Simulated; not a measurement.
# Cs: one cell under several functionals

How much do pressure and electronic structure of Cs hang on the functional? The cell is held and solved under LDA, PBEsol, r²SCAN. Some runs scale the volume too.

Method: DFT, scalar-relativistic, functionals as named in each step.

### 1 The structure to begin with

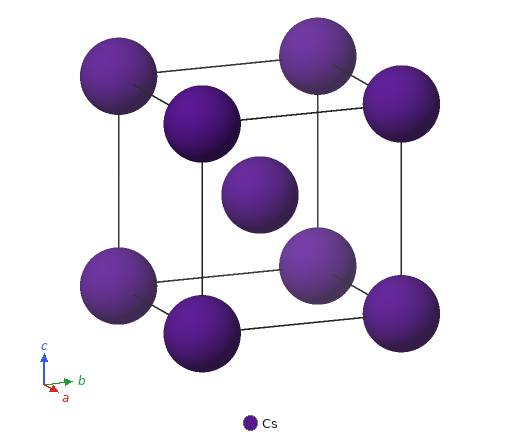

Start, viewed slightly off an axis; caesium purple. Atoms on the faces are drawn again on the opposite ones. The cell drawn here is the conventional one.

Coordinates:

```
Cs
1.0
    -3.02250    3.02250    3.02250
     3.02250   -3.02250    3.02250
     3.02250    3.02250   -3.02250
Cs
1
Direct
  0.00000 0.00000 0.00000
```

### 2 LDA, LAPW

Contents of input.yaml:

```yaml
crystal:
  lattice:
    - [-3.0225, 3.0225, 3.0225]
    - [3.0225, -3.0225, 3.0225]
    - [3.0225, 3.0225, -3.0225]
  atoms:
    - { symbol: Cs, position: [0.0, 0.0, 0.0] }
kpoints:
  mp_grid: { grid: [9, 9, 9] }
  band_path:
    path:
      - [0.0, 0.0, 0.0]
      - [0.5, -0.5, 0.5]
      - [0.0, 0.0, 0.5]
      - [0.0, 0.0, 0.0]
      - [0.25, 0.25, 0.25]
      - [0.5, -0.5, 0.5]
      - [0.25, 0.25, 0.25]
      - [0.0, 0.0, 0.5]
    npoints: 5
scf:
  occupations: { method: fermi_dirac, width: 0.05 }
hamiltonian:
  xc: lda
  pseudopotentials: { kind: all_electron, lapw: { basis_error: 0.0005 } }
output:
  forces: true
  stress: true
  eigenvalues: true
```

The log of the run, cut to the lines that bear on the results:

```text
LAPW: plane waves up to 3.660 Å⁻¹, error target 5.0e-4 eV per atom; small_component_spin mean_spin; Cs in spheres of 2.618 Å, 19 of its electrons in bands, Dirac shells []
[...]
Pseudopotentials: kind: all_electron
Pseudopotential: Cs, LAPW, valence charge 19, Koelling and Harmon's equation, gaussian nucleus
Functional definition: SPW92
[...]
Crystal: 1 atoms, lattice volume = 110.448 Å³
Basis set: ecut = 51.036533356075545 eV, 87 PW (Γ), exchange–correlation at level 2
Bands: 14, of which v1, the nominal top of the filled ones, is band 10 counted from 1 (9 counted from 0)
Symmetry: 48 space group operations
Space group: Im-3m (ITA 229), of the structure as read, at distance tolerance 4.8e-5 Å
k-points: 35 of 729
[...]
SCF iter   1: F=—  HF=-211719.825789 eV  |F-HF|=—  |Δ(HF+E_count)|=         —  Δρ=7.59e-4  dr2=1.64e-3  ethr=8.58e-6  ⟨swp⟩=5.2  Hψ=3556  notcnv=0
[...]
SCF iter   7: F=-211719.824969 eV  HF=-211719.824969 eV  |F-HF|=2.52e-8  |Δ(HF+E_count)|=   5.53e-7  Δρ=4.24e-6  dr2=4.09e-8  ethr=6.33e-9  ⟨swp⟩=2.8  Hψ=1629  notcnv=0
[...]
NSCF: frozen V_eff on 36 k-points
SCF converged after 7 iterations
Free energy (F): -211719.824969 eV
[...]
E sigma→0 (E₀):  -211719.819957 eV
Entropy (-TS):   -0.010023 eV (-10.023 meV/atom)
Fermi energy:    3.302737 eV
[...]
--- Forces (eV/Å), atoms counted from 1 ---
  atom   1  Cs    -0.00000000     0.00000000     0.00000000
[...]
--- Stress (GPa, compression-positive) ---
       -0.278177      -0.000000      -0.000000
       -0.000000      -0.278177       0.000000
       -0.000000       0.000000      -0.278177
  P = ⅓ Tr σ = -0.2782 GPa (-2.782 kbar)
--- Band table (eV; the first three rows and the last of 35) ---
  k-point 0: bands = ["-67.8898", "-67.8898", "-67.8898", "-67.8897", "-67.8897", "-20.5717", "-7.2320", "-7.2320", "-7.2320", "1.5734", "5.7581", "5.7581", "5.7581", "6.6838"]
[...]
```

Run time: 4.3 s. Hardware: 1 thread, shared host.

In short: pressure -0.28 GPa; no gap.

### 3 LDA, PAW

Changes to input.yaml since step 2:

```diff
@@ -24,3 +24,3 @@
   xc: lda
-  pseudopotentials: { kind: all_electron, lapw: { basis_error: 0.0005 } }
+  pseudopotentials: { kind: paw }
 output:
@@ -29 +29,2 @@
   eigenvalues: true
+  efg: { contact_densities: true }
```

The log of the run, cut to the lines that bear on the results:

```text
Cs: output.efg is read without spin–orbit coupling, which moves field gradients at and beside such atoms by some per cent and up to a factor of two; PAW files take it under magnetization.noncollinear and magnetization.spin_orbit
[...]
Pseudopotentials: kind: paw
Pseudopotential: Cs, paw, valence charge 9, recommended cutoff 420 eV (normal)
Functional definition: SPW92
[...]
Crystal: 1 atoms, lattice volume = 110.448 Å³
Basis set: ecut = 420 eV, 2171 PW (Γ)
Bands: 9, of which v1, the nominal top of the filled ones, is band 5 counted from 1 (4 counted from 0)
Symmetry: 48 space group operations
Space group: Im-3m (ITA 229), of the structure as read, at distance tolerance 4.8e-5 Å
k-points: 35 of 729
[...]
SCF iter   1: F=—  HF=-5504.859605 eV  |F-HF|=—  |Δ(HF+E_count)|=         —  Δρ=1.84e-3  dr2=2.47e-3  ethr=1.77e-3  ⟨swp⟩=6.0  Hψ=2646  notcnv=0
[...]
NSCF: frozen V_eff on 36 k-points
SCF converged after 6 iterations
Free energy (F): -5504.858833 eV
[...]
E sigma→0 (E₀):  -5504.853822 eV
Entropy (-TS):   -0.010021 eV (-10.021 meV/atom)
Fermi energy:    2.168712 eV
[...]
--- Forces (eV/Å), atoms counted from 1 ---
  atom   1  Cs    -0.00000000    -0.00000000     0.00000000
[...]
--- Stress (GPa, compression-positive) ---
       -0.278475       0.000000       0.000000
       -0.000000      -0.278475       0.000000
       -0.000000      -0.000000      -0.278475
  P = ⅓ Tr σ = -0.2785 GPa (-2.785 kbar)
--- PAW observables at the nuclei: V_zz in 10²¹ V/m², potentials from the cell's mean, atoms counted from 1 ---
  atom   1  Cs V_zz =    -0.000000   η = 0.0000   by run symmetry: forbidden
            electrostatic potential = -9367.925722 V   contact ρ = 1893273.086778 e/Å³
--- Band table (eV; the first three rows and the last of 35) ---
  k-point 0: bands = ["-21.7078", "-8.3653", "-8.3653", "-8.3653", "0.4394", "4.6246", "4.6246", "4.6246", "5.5505"]
[...]
```

Run time: 7.5 s. Hardware: 1 thread, shared host.

Result: pressure -0.28 GPa; no gap.

### 4 PBEsol, LAPW

Changes to input.yaml since step 3:

```diff
@@ -23,4 +23,4 @@
 hamiltonian:
-  xc: lda
-  pseudopotentials: { kind: paw }
+  xc: pbesol
+  pseudopotentials: { kind: all_electron, lapw: { basis_error: 0.0005 } }
 output:
@@ -29,2 +29 @@
   eigenvalues: true
-  efg: { contact_densities: true }
```

The log of the run, cut to the lines that bear on the results:

```text
LAPW: plane waves up to 3.659 Å⁻¹, error target 5.0e-4 eV per atom; small_component_spin mean_spin; Cs in spheres of 2.618 Å, 19 of its electrons in bands, Dirac shells []
[...]
Pseudopotentials: kind: all_electron
Pseudopotential: Cs, LAPW, valence charge 19, Koelling and Harmon's equation, gaussian nucleus
Functional definition: PBEsol
[...]
Crystal: 1 atoms, lattice volume = 110.448 Å³
Basis set: ecut = 51.01878120824916 eV, 87 PW (Γ), exchange–correlation at level 2
Bands: 14, of which v1, the nominal top of the filled ones, is band 10 counted from 1 (9 counted from 0)
Symmetry: 48 space group operations
Space group: Im-3m (ITA 229), of the structure as read, at distance tolerance 4.8e-5 Å
k-points: 35 of 729
[...]
SCF iter   1: F=—  HF=-211800.615092 eV  |F-HF|=—  |Δ(HF+E_count)|=         —  Δρ=8.41e-4  dr2=2.03e-3  ethr=1.06e-5  ⟨swp⟩=5.1  Hψ=3536  notcnv=0
[...]
SCF iter   7: F=-211800.614425 eV  HF=-211800.614425 eV  |F-HF|=2.48e-8  |Δ(HF+E_count)|=   1.25e-7  Δρ=5.17e-6  dr2=6.29e-8  ethr=7.26e-9  ⟨swp⟩=2.0  Hψ=1602  notcnv=0
[...]
NSCF: frozen V_eff on 36 k-points
SCF converged after 7 iterations
Free energy (F): -211800.614425 eV
[...]
E sigma→0 (E₀):  -211800.609553 eV
Entropy (-TS):   -0.009744 eV (-9.744 meV/atom)
Fermi energy:    3.452271 eV
[...]
--- Forces (eV/Å), atoms counted from 1 ---
  atom   1  Cs     0.00000000     0.00000000    -0.00000000
[...]
--- Stress (GPa, compression-positive) ---
       -0.035677      -0.000000       0.000000
       -0.000000      -0.035677       0.000000
        0.000000       0.000000      -0.035677
  P = ⅓ Tr σ = -0.0357 GPa (-0.357 kbar)
--- Band table (eV; the first three rows and the last of 35) ---
  k-point 0: bands = ["-67.7448", "-67.7448", "-67.7448", "-67.7448", "-67.7448", "-20.3752", "-7.0844", "-7.0844", "-7.0844", "1.7273", "5.9758", "5.9758", "5.9758", "6.8775"]
[...]
```

Wall time 4.3 s (1 thread, shared host).

Read from it: pressure -0.04 GPa; no gap.

### 5 PBEsol, PAW

Changes to input.yaml since step 4:

```diff
@@ -24,3 +24,3 @@
   xc: pbesol
-  pseudopotentials: { kind: all_electron, lapw: { basis_error: 0.0005 } }
+  pseudopotentials: { kind: paw }
 output:
@@ -29 +29,2 @@
   eigenvalues: true
+  efg: { contact_densities: true }
```

The log of the run, cut to the lines that bear on the results:

```text
Cs: output.efg is read without spin–orbit coupling, which moves field gradients at and beside such atoms by some per cent and up to a factor of two; PAW files take it under magnetization.noncollinear and magnetization.spin_orbit
[...]
Pseudopotentials: kind: paw
Pseudopotential: Cs, paw, valence charge 9, recommended cutoff 420 eV (normal)
Functional definition: PBEsol
[...]
Crystal: 1 atoms, lattice volume = 110.448 Å³
Basis set: ecut = 420 eV, 2171 PW (Γ), exchange–correlation on 72×72×72 points (8 copies of the dense FFT grid, shifted against one another)
Bands: 9, of which v1, the nominal top of the filled ones, is band 5 counted from 1 (4 counted from 0)
Symmetry: 48 space group operations
Space group: Im-3m (ITA 229), of the structure as read, at distance tolerance 4.8e-5 Å
k-points: 35 of 729
[...]
NSCF: frozen V_eff on 36 k-points
SCF converged after 6 iterations
Free energy (F): -5585.801034 eV
[...]
E sigma→0 (E₀):  -5585.796162 eV
Entropy (-TS):   -0.009743 eV (-9.743 meV/atom)
Fermi energy:    2.319205 eV
[...]
--- Forces (eV/Å), atoms counted from 1 ---
  atom   1  Cs     0.00000000    -0.00000000     0.00000000
[...]
--- Stress (GPa, compression-positive) ---
       -0.036073      -0.000000       0.000000
        0.000000      -0.036073      -0.000000
        0.000000      -0.000000      -0.036073
  P = ⅓ Tr σ = -0.0361 GPa (-0.361 kbar)
--- PAW observables at the nuclei: V_zz in 10²¹ V/m², potentials from the cell's mean, atoms counted from 1 ---
  atom   1  Cs V_zz =    +0.000000   η = 0.0000   by run symmetry: forbidden
            electrostatic potential = -9367.626499 V   contact ρ = 1898013.527815 e/Å³
--- Band table (eV; the first three rows and the last of 35) ---
  k-point 0: bands = ["-21.5083", "-8.2170", "-8.2170", "-8.2170", "0.5943", "4.8430", "4.8430", "4.8430", "5.7448"]
[...]
```

It took 7.2 s on 1 thread, shared host.

Read from it: pressure -0.04 GPa; no gap.

### 6 r²SCAN, LAPW

Changes to input.yaml since step 5:

```diff
@@ -23,4 +23,4 @@
 hamiltonian:
-  xc: pbesol
-  pseudopotentials: { kind: paw }
+  xc: r2scan
+  pseudopotentials: { kind: all_electron, lapw: { basis_error: 0.0005 } }
 output:
@@ -29,2 +29 @@
   eigenvalues: true
-  efg: { contact_densities: true }
```

The log of the run, cut to the lines that bear on the results:

```text
LAPW: plane waves up to 3.662 Å⁻¹, error target 5.0e-4 eV per atom; small_component_spin mean_spin; Cs in spheres of 2.618 Å, 19 of its electrons in bands, Dirac shells []
[...]
Pseudopotentials: kind: all_electron
Pseudopotential: Cs, LAPW, valence charge 19, Koelling and Harmon's equation, gaussian nucleus
Functional definition: r2SCAN
[...]
Crystal: 1 atoms, lattice volume = 110.448 Å³
Basis set: ecut = 51.081011711404 eV, 87 PW (Γ), exchange–correlation at level 3
Bands: 14, of which v1, the nominal top of the filled ones, is band 10 counted from 1 (9 counted from 0)
Symmetry: 48 space group operations
Space group: Im-3m (ITA 229), of the structure as read, at distance tolerance 4.8e-5 Å
k-points: 35 of 729
[...]
SCF iter   1: F=—  HF=-211913.214925 eV  |F-HF|=—  |Δ(HF+E_count)|=         —  Δρ=1.15e-3  dr2=3.81e-3  dr2_τ=9.72e-4  ethr=2.00e-5  ⟨swp⟩=4.8  Hψ=3489  notcnv=0
[...]
SCF iter   8: F=-211913.234399 eV  HF=-211913.234399 eV  |F-HF|=5.27e-8  |Δ(HF+E_count)|=   1.93e-7  Δρ=2.59e-6  dr2=1.21e-8  dr2_τ=2.95e-9  ethr=1.26e-9  ⟨swp⟩=2.9  Hψ=1665  notcnv=0
[...]
NSCF: frozen V_eff on 36 k-points
SCF converged after 8 iterations
Free energy (F): -211913.234399 eV
[...]
E sigma→0 (E₀):  -211913.230062 eV
Entropy (-TS):   -0.008674 eV (-8.674 meV/atom)
Fermi energy:    3.640471 eV
[...]
--- Forces (eV/Å), atoms counted from 1 ---
  atom   1  Cs    -0.00000000     0.00000000     0.00000000
[...]
--- Stress (GPa, compression-positive) ---
        0.244331      -0.000000       0.000000
       -0.000000       0.244331       0.000000
        0.000000       0.000000       0.244331
  P = ⅓ Tr σ = 0.2443 GPa (2.443 kbar)
--- Band table (eV; the first three rows and the last of 35) ---
  k-point 0: bands = ["-69.2416", "-69.2416", "-69.2416", "-69.2415", "-69.2415", "-21.1452", "-7.5093", "-7.5093", "-7.5093", "1.8133", "6.4580", "6.4580", "6.4580", "7.3598"]
[...]
```

Wall time 6.7 s (1 thread, shared host).

Result: pressure 0.24 GPa; no gap.

### 7 r²SCAN, PAW

Changes to input.yaml since step 6:

```diff
@@ -24,3 +24,3 @@
   xc: r2scan
-  pseudopotentials: { kind: all_electron, lapw: { basis_error: 0.0005 } }
+  pseudopotentials: { kind: paw }
 output:
@@ -29 +29,2 @@
   eigenvalues: true
+  efg: { contact_densities: true }
```

The log of the run, cut to the lines that bear on the results:

```text
Cs: output.efg is read without spin–orbit coupling, which moves field gradients at and beside such atoms by some per cent and up to a factor of two; PAW files take it under magnetization.noncollinear and magnetization.spin_orbit
[...]
Pseudopotentials: kind: paw
Pseudopotential: Cs, paw, valence charge 9, recommended cutoff 500 eV (meta_gga)
Functional definition: r2SCAN
[...]
Crystal: 1 atoms, lattice volume = 110.448 Å³
Basis set: ecut = 500 eV, 2779 PW (Γ), exchange–correlation on 160×160×160 points (64 copies of the dense FFT grid, shifted against one another)
Bands: 9, of which v1, the nominal top of the filled ones, is band 5 counted from 1 (4 counted from 0)
Symmetry: 48 space group operations
Space group: Im-3m (ITA 229), of the structure as read, at distance tolerance 4.8e-5 Å
k-points: 35 of 729
[...]
NSCF: frozen V_eff on 36 k-points
SCF converged after 6 iterations
Free energy (F): -5685.922619 eV
[...]
E sigma→0 (E₀):  -5685.918280 eV
Entropy (-TS):   -0.008678 eV (-8.678 meV/atom)
Fermi energy:    2.508436 eV
[...]
--- Forces (eV/Å), atoms counted from 1 ---
  atom   1  Cs    -0.00000000    -0.00000000     0.00000000
[...]
--- Stress (GPa, compression-positive) ---
        0.242090       0.000000       0.000000
        0.000000       0.242090       0.000000
        0.000000      -0.000000       0.242090
  P = ⅓ Tr σ = 0.2421 GPa (2.421 kbar)
--- PAW observables at the nuclei: V_zz in 10²¹ V/m², potentials from the cell's mean, atoms counted from 1 ---
  atom   1  Cs V_zz =    -0.000000   η = 0.0000   by run symmetry: forbidden
            electrostatic potential = -9366.840531 V   contact ρ = 1899516.523386 e/Å³
--- Band table (eV; the first three rows and the last of 35) ---
  k-point 0: bands = ["-22.2714", "-8.6454", "-8.6454", "-8.6454", "0.6828", "5.3244", "5.3244", "5.3244", "6.2255"]
[...]
```

Wall time 16 s (1 thread, shared host).

Read from it: pressure 0.24 GPa; no gap.

### 8 r²SCAN, LAPW, volume × 0.96

Contents of input.yaml:

```yaml
crystal:
  lattice:
    - [-2.9816503979, 2.9816503979, 2.9816503979]
    - [2.9816503979, -2.9816503979, 2.9816503979]
    - [2.9816503979, 2.9816503979, -2.9816503979]
  atoms:
    - { symbol: Cs, position: [0.0, 0.0, 0.0] }
kpoints:
  mp_grid: { grid: [9, 9, 9] }
scf:
  occupations: { method: fermi_dirac, width: 0.05 }
hamiltonian:
  xc: r2scan
  pseudopotentials: { kind: all_electron, lapw: { basis_error: 0.0005 } }
output:
  forces: true
  stress: true
  eigenvalues: true
```

The log of the run, cut to the lines that bear on the results:

```text
LAPW: plane waves up to 3.730 Å⁻¹, error target 5.0e-4 eV per atom; small_component_spin mean_spin; Cs in spheres of 2.582 Å, 19 of its electrons in bands, Dirac shells []
[...]
Pseudopotentials: kind: all_electron
Pseudopotential: Cs, LAPW, valence charge 19, Koelling and Harmon's equation, gaussian nucleus
Functional definition: r2SCAN
[...]
Crystal: 1 atoms, lattice volume = 106.030 Å³
Basis set: ecut = 53.00532957876376 eV, 87 PW (Γ), exchange–correlation at level 3
Bands: 14, of which v1, the nominal top of the filled ones, is band 10 counted from 1 (9 counted from 0)
Symmetry: 48 space group operations
Space group: Im-3m (ITA 229), of the structure as read, at distance tolerance 4.7e-5 Å
k-points: 35 of 729
[...]
SCF iter   1: F=—  HF=-211913.209880 eV  |F-HF|=—  |Δ(HF+E_count)|=         —  Δρ=1.18e-3  dr2=3.79e-3  dr2_τ=1.03e-3  ethr=1.99e-5  ⟨swp⟩=4.9  Hψ=3498  notcnv=0
[...]
the basis was enlarged: its passes take 674.5 KiB over the memory plan, 1 of 1 planned eigensolver slots
[...]
SCF iter   8: F=-211913.226123 eV  HF=-211913.226123 eV  |F-HF|=3.99e-8  |Δ(HF+E_count)|=   1.65e-7  Δρ=2.44e-6  dr2=9.73e-9  dr2_τ=2.80e-9  ethr=1.06e-9  ⟨swp⟩=2.9  Hψ=1650  notcnv=0
[...]
SCF converged after 8 iterations
Free energy (F): -211913.226123 eV
[...]
E sigma→0 (E₀):  -211913.221703 eV
Entropy (-TS):   -0.008840 eV (-8.840 meV/atom)
Fermi energy:    3.877736 eV
[...]
--- Forces (eV/Å), atoms counted from 1 ---
  atom   1  Cs     0.00000000    -0.00000000    -0.00000000
[...]
--- Stress (GPa, compression-positive) ---
        0.359236       0.000000      -0.000000
        0.000000       0.359236      -0.000000
       -0.000000      -0.000000       0.359236
  P = ⅓ Tr σ = 0.3592 GPa (3.592 kbar)
--- Band table (eV; the first three rows and the last of 35) ---
  k-point 0: bands = ["-68.9828", "-68.9828", "-68.9828", "-68.9826", "-68.9826", "-20.8905", "-7.2471", "-7.2471", "-7.2471", "2.0107", "6.7130", "6.7130", "6.7130", "7.6428"]
[...]
```

Wall time 6 s (1 thread, shared host).

This run gives: pressure 0.36 GPa; no gap.

### 9 r²SCAN, PAW, volume × 0.96

Changes to input.yaml since step 8:

```diff
@@ -13,3 +13,3 @@
   xc: r2scan
-  pseudopotentials: { kind: all_electron, lapw: { basis_error: 0.0005 } }
+  pseudopotentials: { kind: paw }
 output:
@@ -18 +18,2 @@
   eigenvalues: true
+  efg: { contact_densities: true }
```

The log of the run, cut to the lines that bear on the results:

```text
Cs: output.efg is read without spin–orbit coupling, which moves field gradients at and beside such atoms by some per cent and up to a factor of two; PAW files take it under magnetization.noncollinear and magnetization.spin_orbit
[...]
Pseudopotentials: kind: paw
Pseudopotential: Cs, paw, valence charge 9, recommended cutoff 500 eV (meta_gga)
Functional definition: r2SCAN
[...]
Crystal: 1 atoms, lattice volume = 106.030 Å³
Basis set: ecut = 500 eV, 2731 PW (Γ), exchange–correlation on 160×160×160 points (64 copies of the dense FFT grid, shifted against one another)
Bands: 9, of which v1, the nominal top of the filled ones, is band 5 counted from 1 (4 counted from 0)
Symmetry: 48 space group operations
Space group: Im-3m (ITA 229), of the structure as read, at distance tolerance 4.7e-5 Å
k-points: 35 of 729
[...]
SCF converged after 6 iterations
Free energy (F): -5685.914402 eV
[...]
E sigma→0 (E₀):  -5685.909980 eV
Entropy (-TS):   -0.008844 eV (-8.844 meV/atom)
Fermi energy:    2.698635 eV
[...]
--- Forces (eV/Å), atoms counted from 1 ---
  atom   1  Cs    -0.00000000     0.00000000    -0.00000000
[...]
--- Stress (GPa, compression-positive) ---
        0.357042       0.000000       0.000000
       -0.000000       0.357042      -0.000000
       -0.000000      -0.000000       0.357042
  P = ⅓ Tr σ = 0.3570 GPa (3.570 kbar)
--- PAW observables at the nuclei: V_zz in 10²¹ V/m², potentials from the cell's mean, atoms counted from 1 ---
  atom   1  Cs V_zz =    +0.000000   η = 0.0000   by run symmetry: forbidden
            electrostatic potential = -9367.102967 V   contact ρ = 1899517.899477 e/Å³
--- Band table (eV; the first three rows and the last of 35) ---
  k-point 0: bands = ["-22.0639", "-8.4304", "-8.4304", "-8.4304", "0.8330", "5.5322", "5.5322", "5.5322", "6.4616"]
[...]
```

Run time: 12 s. Hardware: 1 thread, shared host.

In short: pressure 0.36 GPa; no gap.

### 10 Comparison

```
                        run  pressure (GPa)  SCF cycles, all passes
                  LDA, LAPW           -0.28                       7
                   LDA, PAW           -0.28                       6
               PBEsol, LAPW           -0.04                       7
                PBEsol, PAW           -0.04                       6
               r²SCAN, LAPW            0.24                       8
                r²SCAN, PAW            0.24                       6
r²SCAN, LAPW, volume × 0.96            0.36                       8
 r²SCAN, PAW, volume × 0.96            0.36                       6
```

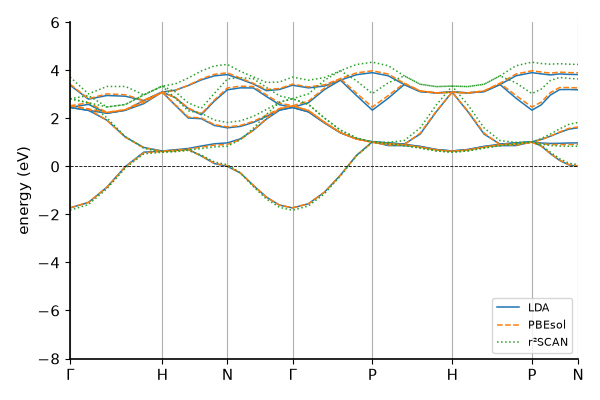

Bands of 3 runs (LDA; PBEsol; r²SCAN) drawn together, counted from each run's Fermi level.

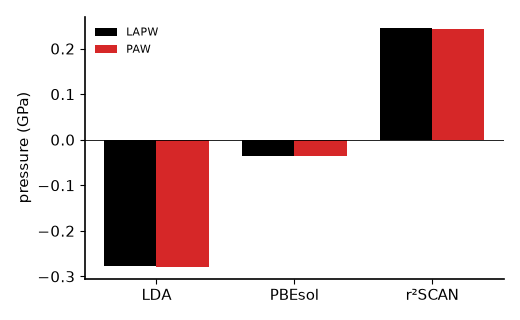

Pressure at the given cell by functional.

### 11 What came out

| quantity | value |
| --- | --- |
| pressure, LDA (LAPW) | -0.28 GPa |
| pressure, PBEsol (LAPW) | -0.04 GPa |
| pressure, r²SCAN (LAPW) | 0.24 GPa |
| pressure, r²SCAN, LAPW, volume × 0.96 | 0.36 GPa |

**Reading.** At the same cell the pressure rises in the order LDA (-0.3 GPa) < PBEsol (0.0 GPa) < r²SCAN (0.2 GPa) (LAPW): the lower it is, the smaller the cell that the functional wants. Over the pairs set side by side here (LDA, PBEsol, r²SCAN, r²SCAN), PAW stays within 0.01 GPa of LAPW. Spin-orbit coupling is left out, though the cell holds Cs; in elements this heavy it can shift bands and gaps by tenths of an eV.

Hardware for the timed runs behind this: one thread of Arm Neoverse V1 (where recorded). Some machines were shared, and the program was a development build.
